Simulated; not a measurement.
**linear Au chain under tension and compression**

Does stretching change the magnetism or the channel count of the linear Au chain?

The experiment to be reproduced. Gold chains pulled in break junctions under cryogenic vacuum at 4.2 K show an interatomic distance of 2.5 ± 0.2 Å and a conductance peak at 1 G0 (as cited by Thijssen et al., Phys. Rev. Lett. (2006), arXiv:cond-mat/0509376).

Main program and level: unnamed code; DFT LDA, plane waves, PAW; relaxation of a chain's period, in the first sound run; inputs show where later runs differ.

### Step 1. Starting point

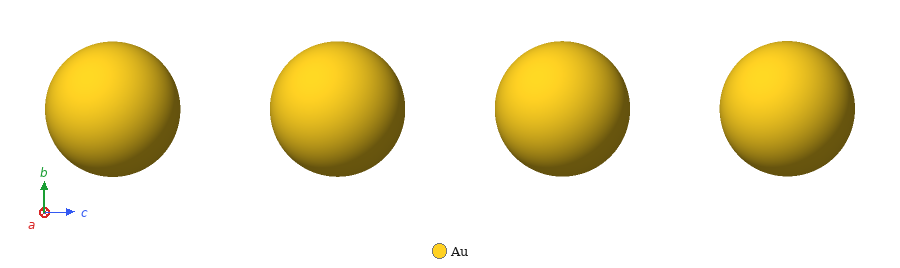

The cell as given, from the side, with the c axis across the page (gold yellow). 1×1×3 cells are drawn. Some periodic images of atoms are drawn too.

The cell holds 1 atom: 1 Au. Cell: a = 7.500 Å, b = 7.500 Å, c = 2.530 Å, α = 90.0°, β = 90.0°, γ = 90.0°. Vacuum lies along a and b. The structure's axis is c.

### Step 2. The relaxed wire

Band widths follow the bond lengths, so the chain is relaxed first. The atoms and the third cell vector are free; the box across stays fixed as vacuum. Moments are seeded so that a magnetic state can form if it lies lower. A Fermi-Dirac smearing is set since the result may be a metal. The pressure printed is a third of the stress's trace over the whole box, vacuum included; only the stress along the axis is relaxed.

Input file input.yaml:

```yaml
crystal:
  lattice:
    - [7.5, 0.0, 0.0]
    - [0.0, 7.5, 0.0]
    - [0.0, 0.0, 2.5296]
  atoms:
    - { symbol: Au, position: [0.5, 0.5, 0.0], spin: 0.5 }
magnetization:
  spin_polarized: true
kpoints:
  mp_grid: { grid: [1, 1, 32] }
scf:
  occupations: { method: fermi_dirac, width: 0.05 }
hamiltonian:
  xc: lda
relax:
  cell: { fix: [a, b, alpha, beta, gamma] }
  max_steps: 60
```

Launch:

```
dft run input.yaml --threads 4 --pin off --max-ram 8192MiB --backend cpu --events-out ev --progress --plain --runs-dir out
```

Numbers of over 12 decimals in the logs are rounded to 6 here.

What it wrote:

```text
Engine: dft, aarch64-unknown-linux-gnu
Pseudopotentials: kind: paw
Pseudopotential: Au, paw, valence charge 19, recommended cutoff 420 eV (normal), Au.paw
Functional definition: SPW92
  exchange = slater_x
  correlation = pw_c
Crystal: 1 atoms, lattice volume = 142.290 Å³
Basis set: ecut = 420 eV, 2777 PW (Γ)
Bands: 14, of which v1, the nominal top of the filled ones, is band 10 counted from 1 (9 counted from 0)
Symmetry: 16 space group operations
Space group: P4/mmm (ITA 123), of the structure as read, at distance tolerance 5.2e-5 Å
Magnetic group: BNS 123.339 (UNI 999), of the structure as read, at distance tolerance 5.2e-5 Å
k-points: 17 of 32
Non-local potential: Au, projectors of the file, l = 0: 3, l = 1: 2, l = 2: 2, l = 3: 1
PAW form: soft (Blöchl's): semilocal exchange-correlation on the pseudo side does not see the compensation charge
PAW frozen core: Au, regenerated for the run's functional, and the local potential with it (the file was generated under x = pbe(κ = 0.804, μ = 0.219515), c = pbe(β = 0.066725))
PAW one-centre angular grid: Au, 590 points (default); XC on 64 Gauss nodes
Initial density: superposition of atomic densities (neutral atoms: chi_scale 0, normalization atom)
Starting moments: Σ|m| = 0.5 μB on 1 of 1 site
Initial wavefunctions: pseudopotential atomic-orbital guess
Functional: x = slater, c = lda
SCF iter   1: F=—  HF=-12862.926743 eV  |F-HF|=—  |Δ(HF+E_count)|=         —  Δρ=1.67e-2 (↑1.67e-2 ↓1.06e-2)  dr2=9.15e-1  dr2_m=5.85e-2  M=0.226 μB ∫|m|=0.238 μB  β_m=0.30  ethr=3.10e-3  ⟨swp⟩=5.6  Hψ=2543  notcnv=0
preconditioner: auto → LDOS  [metal: Δε(μ)=0.043 eV  Ē_g=7.973 eV  σ=0.050 eV  W_gap=0.21  n_scr=20 (ndim 8)  ℏωp=10.3 eV  f_vac=0.721  D(μ)=1.62/eV (n_scr^D=8)]
spin=Collinear: LDOS preconditioning applied to the charge; magnetization (m = ρ↑ − ρ↓) channel mixes plain (no charge-response kernel on spin).
SCF iter   2: F=—  HF=-12862.768117 eV  |F-HF|=—  |Δ(HF+E_count)|=   1.59e-1  Δρ=9.26e-3 (↑9.26e-3 ↓5.87e-3)  dr2=1.81e-1  dr2_m=3.62e-2  M=0.187 μB ∫|m|=0.197 μB  β_m=0.30  ethr=3.10e-3  ⟨swp⟩=2.0  Hψ=854  notcnv=0  defer=9
preconditioner: auto → Resta (q_TF=auto, 1.951 Å⁻¹)  ε∞=2.5  [insulator: Δε(μ)=0.152 eV  Ē_g=8.316 eV  σ=0.050 eV  W_gap=0.64  n_scr=20 (ndim 8)  ℏωp=10.3 eV  f_vac=0.723  D(μ)=1.31/eV (n_scr^D=8)  ε∞_Penn≈2.5  vacuum switching on, ρ_ref=5.0e-3 e/Å³]
spin=Collinear: Resta preconditioning applied to the charge; magnetization (m = ρ↑ − ρ↓) channel mixes plain (no charge-response kernel on spin).
SCF iter   3: F=—  HF=-12862.730162 eV  |F-HF|=—  |Δ(HF+E_count)|=   3.80e-2  Δρ=4.87e-3 (↑4.38e-3 ↓4.87e-3)  dr2=1.05e-2  dr2_m=2.31e-2  M=0.162 μB ∫|m|=0.166 μB  β_m=0.30  ethr=9.55e-4  ⟨swp⟩=2.1  Hψ=753  notcnv=0  defer=9
SCF iter   4: F=—  HF=-12862.736389 eV  |F-HF|=—  |Δ(HF+E_count)|=   6.23e-3  Δρ=4.58e-3 (↑3.01e-3 ↓4.58e-3)  dr2=1.05e-2  dr2_m=1.67e-2  M=0.132 μB ∫|m|=0.133 μB  β_m=0.30  ethr=5.55e-5  ⟨swp⟩=2.1  Hψ=1066  notcnv=0  defer=9
SCF iter   5: F=—  HF=-12862.735636 eV  |F-HF|=—  |Δ(HF+E_count)|=   7.52e-4  Δρ=2.52e-3 (↑2.52e-3 ↓2.37e-3)  dr2=1.64e-4  dr2_m=7.76e-3  M=0.135 μB ∫|m|=0.136 μB  β_m=0.30  ethr=5.55e-5  ⟨swp⟩=2.1  Hψ=624  notcnv=0  defer=9
SCF iter   6: F=—  HF=-12862.736692 eV  |F-HF|=—  |Δ(HF+E_count)|=   1.06e-3  Δρ=2.04e-3 (↑1.86e-3 ↓2.04e-3)  dr2=1.09e-4  dr2_m=4.93e-3  M=0.123 μB ∫|m|=0.124 μB  β_m=0.30  ethr=8.63e-7  ⟨swp⟩=2.1  Hψ=741  notcnv=0  defer=9
SCF iter   7: F=—  HF=-12862.737237 eV  |F-HF|=—  |Δ(HF+E_count)|=   5.45e-4  Δρ=1.54e-3 (↑1.51e-3 ↓1.54e-3)  dr2=3.46e-6  dr2_m=3.04e-3  M=0.115 μB ∫|m|=0.115 μB  β_m=0.30  ethr=5.72e-7  ⟨swp⟩=1.5  Hψ=554  notcnv=0  defer=9
Mixer restart at iter 7: flushing history
spin-set hold released at iteration 7 (site moments contracting): the magnetisation degrees of freedom join the quasi-Newton model from the next iteration; the mixer history was flushed
SCF iter   8: F=—  HF=-12862.737616 eV  |F-HF|=—  |Δ(HF+E_count)|=   3.79e-4  Δρ=1.26e-3 (↑1.22e-3 ↓1.26e-3)  dr2=3.63e-6  dr2_m=2.01e-3  M=0.106 μB ∫|m|=0.107 μB  β_m=0.53  ethr=1.82e-8  ⟨swp⟩=2.5  Hψ=825  notcnv=0  defer=9
SCF iter   9: F=—  HF=-12862.738453 eV  |F-HF|=—  |Δ(HF+E_count)|=   8.37e-4  Δρ=5.02e-4 (↑5.02e-4 ↓4.62e-4)  dr2=4.01e-6  dr2_m=3.03e-4  M=0.069 μB ∫|m|=0.070 μB  β_m=0.82  ethr=1.82e-8  ⟨swp⟩=3.2  Hψ=975  notcnv=0  defer=9
SCF iter  10: F=—  HF=-12862.738800 eV  |F-HF|=—  |Δ(HF+E_count)|=   3.47e-4  Δρ=3.31e-4 (↑1.08e-4 ↓3.31e-4)  dr2=1.81e-4  dr2_m=4.20e-5  M=0.030 μB ∫|m|=0.030 μB  β_m=0.72  ethr=1.82e-8  ⟨swp⟩=3.2  Hψ=954  notcnv=0  defer=9
SCF iter  11: F=—  HF=-12862.738809 eV  |F-HF|=—  |Δ(HF+E_count)|=   8.05e-6  Δρ=2.38e-4 (↑2.38e-4 ↓8.73e-5)  dr2=9.76e-5  dr2_m=2.18e-5  M=0.024 μB ∫|m|=0.024 μB  β_m=0.62  ethr=1.82e-8  ⟨swp⟩=3.0  Hψ=986  notcnv=0  defer=9
SCF iter  12: F=—  HF=-12862.738825 eV  |F-HF|=—  |Δ(HF+E_count)|=   1.69e-5  Δρ=9.37e-5 (↑9.37e-5 ↓3.24e-5)  dr2=1.52e-5  dr2_m=3.27e-6  M=0.009 μB ∫|m|=0.009 μB  β_m=0.73  ethr=1.82e-8  ⟨swp⟩=2.5  Hψ=860  notcnv=0  defer=9
SCF iter  13: F=—  HF=-12862.738828 eV  |F-HF|=—  |Δ(HF+E_count)|=   2.68e-6  Δρ=1.82e-5 (↑1.82e-5 ↓5.75e-6)  dr2=6.13e-7  dr2_m=1.10e-7  M=0.002 μB ∫|m|=0.002 μB  β_m=0.84  ethr=1.82e-8  ⟨swp⟩=2.0  Hψ=749  notcnv=0  defer=9
SCF iter  14: F=—  HF=-12862.738828 eV  |F-HF|=—  |Δ(HF+E_count)|=   6.95e-8  Δρ=1.59e-6 (↑1.59e-6 ↓6.50e-7)  dr2=5.96e-9  dr2_m=7.40e-10  M=0.000 μB ∫|m|=0.000 μB  β_m=0.85  ethr=5.26e-10  ⟨swp⟩=2.6  Hψ=1668  notcnv=0
SCF iter  15: F=-12862.738828 eV  HF=-12862.738828 eV  |F-HF|=9.09e-12  |Δ(HF+E_count)|=  7.09e-11  Δρ=4.63e-8 (↑4.63e-8 ↓3.15e-8)  dr2=9.56e-12  dr2_m=7.58e-13  M=-0.000 μB ∫|m|=0.000 μB  ethr=3.14e-11  ⟨swp⟩=3.0  Hψ=1106  notcnv=0
WARN: the starting moments were not kept: the SCF closed with an absolute magnetisation of 2.0e-6 μB, where they sum to 0.5 μB in size (1 site). That is at most 0.1 of that sum. Measured as dr2_m measures the in/out step, that magnetisation stands 2.7e-12 eV from none, at or under the dr2_threshold of 1.0e-7 eV: it is no larger than a step whose dr2_m would equal this threshold. The system may hold no moment; this SC [...]
SCF 1 converged in 15 iterations: F = -12862.738828 eV  dr2 = 9.56e-12
  greatest PAW one-centre occupation: 1.002 electrons in one spin orbital (limit 2), on the Au atom at site 0 (counted from 0), in its partial waves of l = 0
[...]
spin=Collinear: LDOS preconditioning applied to the charge; magnetization (m = ρ↑ − ρ↓) channel mixes plain (no charge-response kernel on spin).
SCF iter   2: F=—  HF=-12862.746072 eV  |F-HF|=—  |Δ(HF+E_count)|=   3.96e-6  Δρ=3.06e-5 (↑3.06e-5 ↓2.74e-5)  dr2=4.10e-6  dr2_m=2.43e-8  M=0.000 μB ∫|m|=0.000 μB  β_m=0.45  ethr=8.23e-8  ⟨swp⟩=1.0  Hψ=476  notcnv=0
SCF iter   3: F=—  HF=-12862.746062 eV  |F-HF|=—  |Δ(HF+E_count)|=   1.05e-5  Δρ=7.27e-6 (↑7.27e-6 ↓5.85e-6)  dr2=2.32e-7  dr2_m=4.48e-9  M=0.000 μB ∫|m|=0.000 μB  β_m=0.52  ethr=2.16e-8  ⟨swp⟩=1.7  Hψ=600  notcnv=0
SCF iter   4: F=—  HF=-12862.746062 eV  |F-HF|=—  |Δ(HF+E_count)|=   7.14e-8  Δρ=2.11e-6 (↑2.11e-6 ↓2.05e-6)  dr2=1.08e-8  dr2_m=1.13e-9  M=0.000 μB ∫|m|=0.000 μB  β_m=0.67  ethr=1.22e-9  ⟨swp⟩=1.9  Hψ=605  notcnv=0
iter 5 did not close the SCF: its close was put off for a magnetic moment that had not settled (scf_convergence_deferred on its scf_iter line)
SCF iter   5: F=-12862.746062 eV  HF=-12862.746062 eV  |F-HF|=6.33e-10  |Δ(HF+E_count)|=   3.75e-8  Δρ=8.34e-7 (↑8.34e-7 ↓7.68e-7)  dr2=2.57e-10  dr2_m=6.95e-10  M=0.000 μB ∫|m|=0.000 μB  β_m=0.83  ethr=4.83e-11  ⟨swp⟩=4.0  Hψ=1376  notcnv=0
iter 6 did not close the SCF: its close was put off for a magnetic moment that had not settled (scf_convergence_deferred on its scf_iter line)
SCF iter   6: F=-12862.746062 eV  HF=-12862.746062 eV  |F-HF|=1.76e-10  |Δ(HF+E_count)|=   1.02e-9  Δρ=5.74e-7 (↑5.74e-7 ↓5.43e-7)  dr2=1.75e-11  dr2_m=3.89e-10  M=0.000 μB ∫|m|=0.000 μB  β_m=0.92  ethr=1.35e-12  ⟨swp⟩=1.6  Hψ=1383  notcnv=0
SCF iter   7: F=-12862.746062 eV  HF=-12862.746062 eV  |F-HF|=1.47e-10  |Δ(HF+E_count)|=  7.69e-10  Δρ=2.09e-7 (↑1.45e-7 ↓2.09e-7)  dr2=1.79e-10  dr2_m=3.31e-12  M=0.000 μB ∫|m|=0.000 μB  ethr=1.00e-12  ⟨swp⟩=1.3  Hψ=1426  notcnv=0
the starting moments were not kept: the SCF closed with an absolute magnetisation of 9.7e-6 μB, where they sum to 0.5 μB in size (1 site). That is at most 0.1 of that sum. Measured as dr2_m measures the in/out step, that magnetisation stands 6.2e-11 eV from none, at or under the dr2_threshold of 9.2e-9 eV: it is no larger than a step whose dr2_m would equal this threshold.
SCF 3 converged in 7 iterations: F = -12862.746062 eV  dr2 = 1.79e-10
relax step   3: F+E_penalty+E_count = -12862.74606192 eV  Δ(F+E_penalty+E_count) = -2.743e-5 eV  max|allowed force component| = 0.000e0 eV/Å  Δτ_max = 0.0000 Å  P = -0.052 GPa  Ω = 140.060 Å³  energy of the carried Pulay correction = +7.882e-5 eV  fix = [a, b, alpha, beta, gamma]  reactions: a -0.082, b -0.082 GPa  (7 SCF iters, dr2 threshold 9.18e-9 eV, accepted)
Initial wavefunctions: pseudopotential atomic-orbital guess (no wavefunctions were taken with the density)
iter 1 solved again at ethr=4.73e-7 eV; its pass at ethr=3.10e-3 eV (dr2=8.99e-5 eV) is discarded
SCF iter   1: F=—  HF=-12862.745975 eV  |F-HF|=—  |Δ(HF+E_count)|=         —  Δρ=8.95e-6 (↑8.95e-6 ↓8.93e-6)  dr2=7.65e-8  dr2_m=4.13e-12  M=0.000 μB ∫|m|=0.000 μB  β_m=0.30  ethr=4.73e-7  ⟨swp⟩=3.1  Hψ=3986  notcnv=0
eigensolver tolerance schedule: the retry pair's looser diagonalisation over-reported the residual by 1174.21 of it (diagonalisation noise at 0.22 of the residual, at the tolerance the schedule requests for it); recorded, not acted on — ethr = c·dr2/N_el stays at c = 1.0e-1
preconditioner: auto → LDOS  [metal: Δε(μ)=0.056 eV  Ē_g=8.792 eV  σ=0.050 eV  W_gap=0.27  n_scr=20 (ndim 8)  ℏωp=10.4 eV  f_vac=0.726  D(μ)=2.30/eV (n_scr^D=12)]
spin=Collinear: LDOS preconditioning applied to the charge; magnetization (m = ρ↑ − ρ↓) channel mixes plain (no charge-response kernel on spin).
SCF iter   2: F=—  HF=-12862.745975 eV  |F-HF|=—  |Δ(HF+E_count)|=   8.99e-8  Δρ=6.03e-6 (↑6.03e-6 ↓6.00e-6)  dr2=2.81e-8  dr2_m=2.77e-12  M=0.000 μB ∫|m|=0.000 μB  β_m=0.49  ethr=4.03e-10  ⟨swp⟩=2.5  Hψ=778  notcnv=0
SCF iter   3: F=—  HF=-12862.745975 eV  |F-HF|=—  |Δ(HF+E_count)|=   3.67e-9  Δρ=1.62e-6 (↑1.62e-6 ↓1.61e-6)  dr2=1.89e-9  dr2_m=1.92e-12  M=0.000 μB ∫|m|=0.000 μB  β_m=0.53  ethr=1.48e-10  ⟨swp⟩=2.1  Hψ=708  notcnv=0
SCF iter   4: F=—  HF=-12862.745975 eV  |F-HF|=—  |Δ(HF+E_count)|=   1.18e-9  Δρ=2.86e-7 (↑2.57e-7 ↓2.86e-7)  dr2=1.36e-10  dr2_m=1.46e-12  M=0.000 μB ∫|m|=0.000 μB  β_m=0.71  ethr=9.95e-12  ⟨swp⟩=2.7  Hψ=753  notcnv=0
SCF iter   5: F=-12862.745975 eV  HF=-12862.745975 eV  |F-HF|=0.00e0  |Δ(HF+E_count)|=  7.09e-11  Δρ=4.12e-8 (↑2.60e-8 ↓4.12e-8)  dr2=1.32e-12  dr2_m=9.52e-13  M=0.000 μB ∫|m|=0.000 μB  ethr=1.00e-12  ⟨swp⟩=3.8  Hψ=2011  notcnv=0
the starting moments were not kept: the SCF closed with an absolute magnetisation of 5.6e-6 μB, where they sum to 0.5 μB in size (1 site). That is at most 0.1 of that sum.
SCF 4 converged in 5 iterations: F = -12862.745975 eV  dr2 = 1.32e-12
relax step   4: F+E_penalty+E_count = -12862.74597531 eV  Δ(F+E_penalty+E_count) = +8.661e-5 eV  max|allowed force component| = 0.000e0 eV/Å  Δτ_max = 0.0000 Å  P = -0.052 GPa  Ω = 140.060 Å³  fix = [a, b, alpha, beta, gamma]  reactions: a -0.082, b -0.082 GPa  stress off target by 8.02e-3 GPa on what of the cell is left free  SCF on the basis re-selected at this cell (its energy is not comparable with the rows above)  (5 SCF iters)
basis re-selected at this cell: Δ(F+E_penalty+E_count) = +8.661e-5 eV, ΔP = +0.000 GPa vs the last step (what re-selecting the basis moved, of the pressure what is left beyond the Pulay correction that the steps carried, after the strain that the cell walked since its last selection, with what the two solves' SCF thresholds leave and, on support functions, any second-order correction that the steps lacked; it is no measure of the basis error at this ecutwfc). This SCF's stress stands 8.02e-3 GPa from its target on what of the cell is left free (relax.cell.stress_tol is 5.00e-2 GPa) and its largest allowed force component is 0.00e0 eV/Å (relax.f_tol is 1.00e-2 eV/Å): [rest of the remark cut]
SCF converged after 5 iterations
Magnetization: 0.0000 μB (9.5000 up, 9.5000 down)
Absolute magnetization: 0.0000 μB (∫|ρ↑−ρ↓|, with the PAW one-centre terms)
Spin contamination: 0.0000 ħ² per cell (⟨S²⟩ above its minimum at these occupations)
Per-site moments (μB) at R_I (Å): [(5.094094510645169e-6, 1.027106)]
Free energy (F): -12862.745975 eV
Harris-Foulkes:  -12862.745975 eV  (|F-HF|=0.00e0)
Internal energy: -12862.728187 eV  (E = F + TS)
E sigma→0 (E₀):  -12862.737081 eV
Entropy (-TS):   -0.017788 eV (-17.788 meV/atom)
Fermi energy:    -3.675407 eV
--- Per-component energies (eV) ---
  E_band       = -624.126412
  E_kinetic    = 605.912246
  E_local      = -5781.837465  (includes V_loc(G=0)·N_el)
  E_nonlocal   = 82.040525
  E_hartree    = 2555.446490
  E_xc         = -224.145316
  E_vxc        = -271.641999  (∫ρ·V_xc dr)
  E_paw        = -9424.618561  (= ΣΔE_a)
  E_vpaw       = -369.493926  (= ΣTr[D̂ρ^β])
  E_aug_tail   = 0.001300  (compensation charges beyond the density's cutoff)
  E_ewald      = -676.050123
  E_core_change = 0.522718  (= ΣΔE_core)
  E_smearing   = -0.017788  (= −TS)
  E_closure    = -0.000000  (closes the sum)
  Σ components = -12862.745975   (vs F -12862.745975, Δ=0.00e0)
--- Forces (eV/Å), atoms counted from 1 ---
  atom   1  Au     0.00000000     0.00000000     0.00000000
  max |Σ_I F_I| component: 1.77e-28 eV/Å
--- Stress (GPa, compression-positive) ---
       -0.081888       0.000000       0.000000
        0.000000      -0.081888       0.000000
        0.000000       0.000000       0.008023
  P = ⅓ Tr σ = -0.0519 GPa (-0.519 kbar)
--- Relaxed structure (3 steps of the walk, 3 accepted, 1 SCFs on fresh bases) ---
  F+E_penalty+E_count = -12862.74597531 eV   max|allowed force component| = 0.000e0 eV/Å   (the final SCF, on the basis selected at the relaxed cell)
  cell:  # Å, volume = 140.0599 Å³
    - [7.5, 0.0, 0.0]
    - [0.0, 7.5, 0.0]
    - [0.0, 0.0, 2.489954]
  atoms:
    - { symbol: Au, position: [0.5, 0.5, 0.0] }
```

It took 5.4 s on 4 threads of Arm Neoverse V1, shared host; peak memory 0.37 GiB.

Step by step:

| step | energy less that of the first step (eV) | largest force component (eV/Å) | pressure (GPa) | volume (Å³) |
| --- | --- | --- | --- | --- |
| 1 | 0.0000 | 0.0000 | -0.39 | 142.29 |
| 2 | -0.0072 | 0.0000 | -0.07 | 140.20 |
| 3 | -0.0072 | 0.0000 | -0.05 | 140.06 |
| 4* | -0.0071 | 0.0000 | -0.05 | 140.06 |

Relaxation steps marked * repeat the geometry before them on a plane-wave basis chosen anew for their cell, so energy and pressure can jump there.

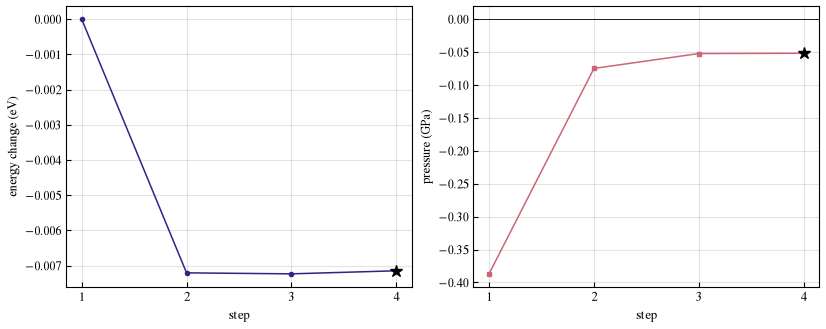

Energy and pressure along the relaxation. Stars mark steps on a basis chosen anew.

| cell as run | before | after | change |
| --- | --- | --- | --- |
| c (Å) | 2.530 | 2.490 | -1.6 % |

The relaxed structure:

```
Au
1.0
     7.50000    0.00000    0.00000
     0.00000    7.50000    0.00000
     0.00000    0.00000    2.48995
Au
1
Direct
  0.50000 0.50000 0.00000
```

Numbers from this step:

| Item | Value |
| --- | --- |
| energy at zero smearing | -12862.7371 eV |
| cell length along the wire | 2.490 Å |

The cell's length comes to 2.490 Å with no moment.

[end of part 1 of 3]

[Logs are printed without paths, hosts, clocks, repeated set-up lines and the standing remarks that a program may print on its own settings, such as how far it seeks lower states.]

[Hosts, paths, dates, database ids (printed as entryN), source tags and the programs' standing remarks are cut or masked in the printed files.]
